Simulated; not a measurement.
# Vibrational modes of HfO₂

HfO₂ in the tetragonal space group P4₂/nmc, with a = 3.537 Å and c = 5.103 Å. The arrows show how the atoms move in three of the vibrations at the zone centre; half a period later all arrows turn round. Modes computed with LDA by linear response, at the computed lattice constants.

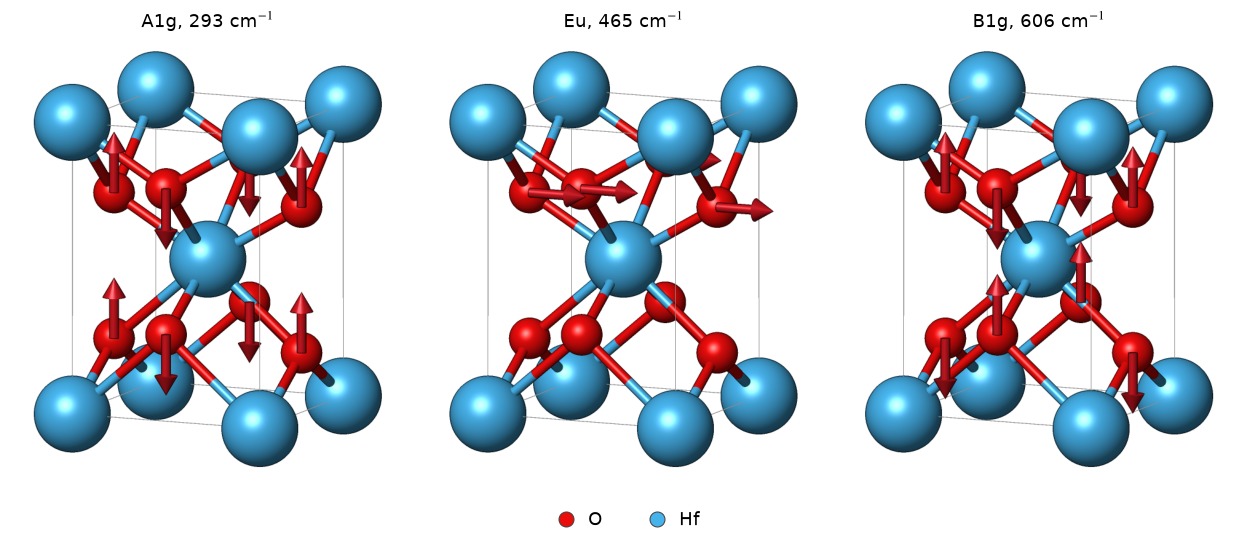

- The A1g mode at 293 cm⁻¹: the Hf atoms stay at rest and the O atoms move. It is seen in Raman scattering.
- The Eu mode at 465 cm⁻¹ is twofold, so the motion can also point elsewhere; in it O has 94 % of the kinetic energy.
- The B1g mode at 606 cm⁻¹: O has 97 % of the kinetic energy. It is seen in Raman scattering.
- For polar vibrations these are the transverse frequencies; the longitudinal partner, which the crystal's own electric field lifts, lies higher.

Pure HfO₂ takes this form only at high temperature.

Cost of the run (DFPT phonons and Raman tensors, LDA, HfO2, 6 atoms, k-mesh 8×8×6, cutoff 420 eV): 4.5 min of wall time on 8 threads of Arm Neoverse V2, shared host.
